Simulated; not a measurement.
**Run report: Sc, single-point calculation**

The run: single-point calculation of Sc (P6₃/mmc, 2 atoms in the cell). Method and program: DFT r2SCAN, scalar-relativistic, plane waves, PAW, no spin polarisation.

The structure derives from an entry of the Crystallography Open Database. Figures and captions count atoms from 1; the log counts them from 0 in places.

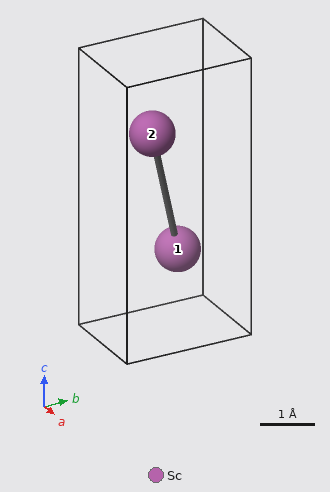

The structure as given in the input (ball-and-stick view of the cell of the calculation, seen slightly off an axis; atoms are numbered from 1 in the order of the input).

Input file:
```yaml
crystal:
  lattice:
    - [3.309, 0.0, 0.0]
    - [-1.6545, 2.8656780611, 0.0]
    - [0.0, 0.0, 5.2733]
  atoms:
    - { symbol: Sc, position: [0.3333333333, 0.6666666667, 0.25] }
    - { symbol: Sc, position: [0.6666666667, 0.3333333333, 0.75] }
basis:
  ecutwfc: 500
kpoints:
  mp_grid: { grid: [6, 6, 4] }
hamiltonian:
  xc: r2scan
scf:
  occupations: { method: gaussian, width: 0.1 }
output:
  forces: true
  stress: true
  eigenvalues: true
```

Launched with:
```bash
dft run input.yaml --threads 2 --pin off --max-ram 5120MiB --backend cpu --events-out ev --progress --plain --runs-dir out
```

The program's output:
```
Engine: dft, aarch64-unknown-linux-gnu
Pseudopotentials: kind: paw
Pseudopotential: Sc, paw, valence charge 11, recommended cutoff 500 eV (meta_gga), Sc.paw
Functional definition: r2SCAN
  parameter k0 = 0.174
  parameter k1 = 0.065
  parameter a1 = 4.9479
  exchange = r2scan_x(k0 = k0, k1 = k1, a1 = a1)
  correlation = r2scan_c
Crystal: 2 atoms, lattice volume = 50.004 Å³
Basis set: ecut = 500 eV, 1255 PW (Γ), exchange–correlation on 100×100×160 points (64 copies of the dense FFT grid, shifted against one another)
Bands: 15, of which v1, the nominal top of the filled ones, is band 11 counted from 1 (10 counted from 0)
Symmetry: 24 space group operations
Space group: P63/mmc (ITA 194), of the structure as read, at distance tolerance 3.7e-5 Å
k-points: 21 of 144
Non-local potential: Sc, projectors of the file, l = 0: 3, l = 1: 2, l = 2: 3, l = 3: 1
PAW form: soft (Blöchl's): semilocal exchange-correlation on the pseudo side does not see the compensation charge
PAW frozen core: Sc, regenerated for the run's functional (the file was generated under x = pbe(κ = 0.804, μ = 0.2195149727645171), c = pbe(β = 0.06672455060314922))
PAW one-centre angular grid: Sc, 590 points (default); XC on 160 Gauss nodes
Initial density: superposition of atomic densities (neutral atoms: chi_scale 0, normalization atom), corrected by the library's trained network
Initial wavefunctions: pseudopotential atomic-orbital guess
Functional: x = r2scan, c = r2scan; τ floored in thin density (d = 2e-4 eV/Å³)
SCF iter   1: F=—  HF=-4281.132128 eV  |F-HF|=—  |Δ(HF+E_count)|=         —  Δρ=1.10e-2  dr2=6.12e-2  dr2_τ=4.90e-3  ethr=1.77e-3  ⟨swp⟩=3.1  Hψ=1345  notcnv=0
preconditioner: auto → none  [metal: Δε(μ)=0.068 eV  Ē_g=2.787 eV  σ=0.100 eV  W_gap=0.37  n_scr=8 (ndim 8)  ℏωp=12.9 eV  f_vac=0.000  D(μ)=2.91/eV (n_scr^D=34)  sad-step TF]
SCF iter   2: F=—  HF=-4281.159536 eV  |F-HF|=—  |Δ(HF+E_count)|=   2.74e-2  Δρ=4.93e-3  dr2=1.42e-2  dr2_τ=3.90e-4  ethr=2.78e-4  ⟨swp⟩=3.0  Hψ=758  notcnv=0  defer=2
SCF iter   3: F=—  HF=-4281.156682 eV  |F-HF|=—  |Δ(HF+E_count)|=   2.85e-3  Δρ=7.20e-4  dr2=1.45e-4  dr2_τ=4.59e-5  ethr=6.46e-5  ⟨swp⟩=2.8  Hψ=600  notcnv=0  defer=2
SCF iter   4: F=—  HF=-4281.156852 eV  |F-HF|=—  |Δ(HF+E_count)|=   1.70e-4  Δρ=1.77e-4  dr2=8.52e-6  dr2_τ=7.77e-7  ethr=6.58e-7  ⟨swp⟩=2.2  Hψ=516  notcnv=0  defer=2
SCF iter   5: F=—  HF=-4281.156865 eV  |F-HF|=—  |Δ(HF+E_count)|=   1.26e-5  Δρ=3.55e-5  dr2=2.69e-7  dr2_τ=3.60e-8  ethr=3.87e-8  ⟨swp⟩=3.0  Hψ=504  notcnv=0  defer=2
SCF iter   6: F=-4281.156865 eV  HF=-4281.156865 eV  |F-HF|=6.42e-9  |Δ(HF+E_count)|=   4.47e-7  Δρ=4.35e-6  dr2=9.20e-9  dr2_τ=6.19e-10  ethr=4.55e-10  ⟨swp⟩=5.3  Hψ=1302  notcnv=0
SCF 1 converged in 6 iterations: F = -4281.156865 eV  dr2 = 9.20e-9
  greatest PAW one-centre occupation: 0.998 electrons in one spin orbital (limit 2), on the Sc atom at site 1 (counted from 0), in its partial waves of l = 0
```

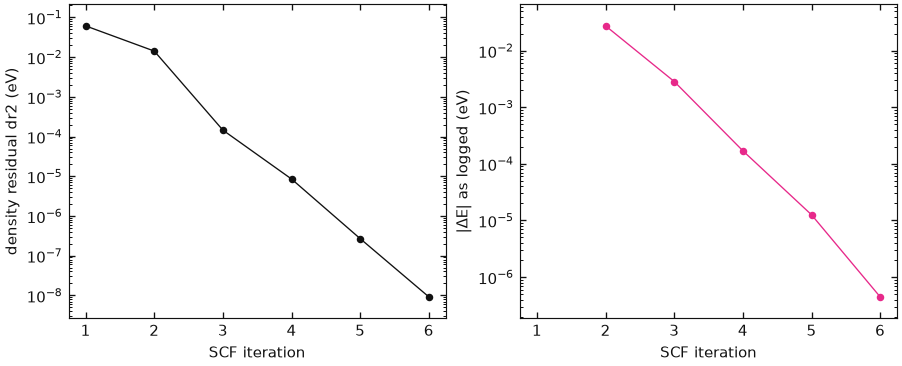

Convergence of the self-consistent field: density residual dr2 and size of the energy change against the SCF iteration. The residual falls at every step.

```
SCF converged after 6 iterations
Free energy (F): -4281.156865 eV
Harris-Foulkes:  -4281.156865 eV  (|F-HF|=6.42e-9)
Internal energy: -4281.141943 eV  (E = F + TS)
E sigma→0 (E₀):  -4281.149404 eV
Entropy (-TS):   -0.014923 eV (-7.461 meV/atom)
Fermi energy:    9.113405 eV
--- Per-component energies (eV) ---
  E_band       = -363.892864
  E_kinetic    = 519.661871
  E_local      = -1690.356007  (includes V_loc(G=0)·N_el)
  E_nonlocal   = 163.539951
  E_hartree    = 574.629667
  E_xc         = -199.580352
  E_vxc        = -282.070071  (∫ρ·V_xc dr)
  E_paw        = -1927.772399  (= ΣΔE_a)
  E_vpaw       = -242.539832  (= ΣTr[D̂ρ^β])
  E_aug_tail   = 0.000010  (compensation charges beyond the density's cutoff)
  E_vtau       = 18.607431  (kinetic-family band-sum trace: ∫τ·v_τ [+ j·A + Jᵃ·Aᵃ] dr)
  E_ewald      = -1720.787699
  E_core_change = -0.476984  (= ΣΔE_core)
  E_smearing   = -0.014923  (= −TS)
  E_closure    = 0.000000  (closes the sum)
  Σ components = -4281.156865   (vs F -4281.156865, Δ=0.00e0)
--- Forces (eV/Å), atoms counted from 1 ---
  atom   1  Sc    -0.00000000    -0.00000000     0.00000000
  atom   2  Sc     0.00000000     0.00000000     0.00000000
  max |Σ_I F_I| component: 9.25e-18 eV/Å
--- Stress (GPa, compression-positive) ---
        0.313351       0.000000       0.000000
        0.000000       0.313351       0.000000
        0.000000       0.000000      -1.371964
  P = ⅓ Tr σ = -0.2484 GPa (-2.484 kbar)
--- Band table (eV; the first three rows and the last of 21) ---
  k-point 0: bands = ["-42.4700", "-42.4067", "-20.2826", "-19.9545", "-19.9545", "-19.8973", "-19.8973", "-19.8738", "3.6586", "7.4164", "9.3773", "10.9242", "10.9242", "11.0601", "11.3621"]
  k-point 1: bands = ["-42.4608", "-42.4160", "-20.2243", "-19.9461", "-19.9461", "-19.9355", "-19.9058", "-19.9058", "4.0762", "6.6635", "9.5567", "10.7792", "10.8203", "10.8203", "11.1595"]
  k-point 2: bands = ["-42.4385", "-42.4385", "-20.0816", "-20.0816", "-19.9260", "-19.9260", "-19.9260", "-19.9260", "5.2170", "5.2170", "10.1318", "10.1318", "10.8715", "10.8715", "10.8715"]
  k-point 20: bands = ["-42.3996", "-42.3996", "-20.2028", "-20.2028", "-20.1138", "-20.1138", "-19.9474", "-19.9474", "8.6970", "8.6970", "9.0923", "9.0923", "9.3390", "9.3390", "11.6969"]
```

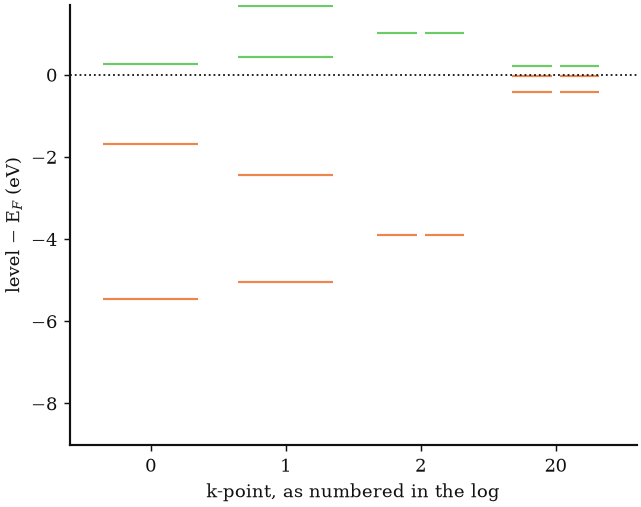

Kohn–Sham levels near the Fermi level (dotted) at the few k-points that the log prints; levels within 0.02 eV of each other stand side by side. The system is metallic on the full mesh.

Key numbers:

- outcome: converged
- space group (tolerance 0.01 Å): P6₃/mmc (194)
- electrons treated: 22
- free energy: −4281.1569 eV
- Fermi energy: 9.113 eV
- gap on the k-point mesh: none (metallic)
- pressure: −0.25 GPa
- largest force (length of the vector): under 0.001 eV/Å
- hardware: 2 threads of Arm Neoverse V1, 24 GiB of memory available, shared host
- wall time: 1.5 s (CPU time 2.8 s)
- peak memory: 0.4 GiB
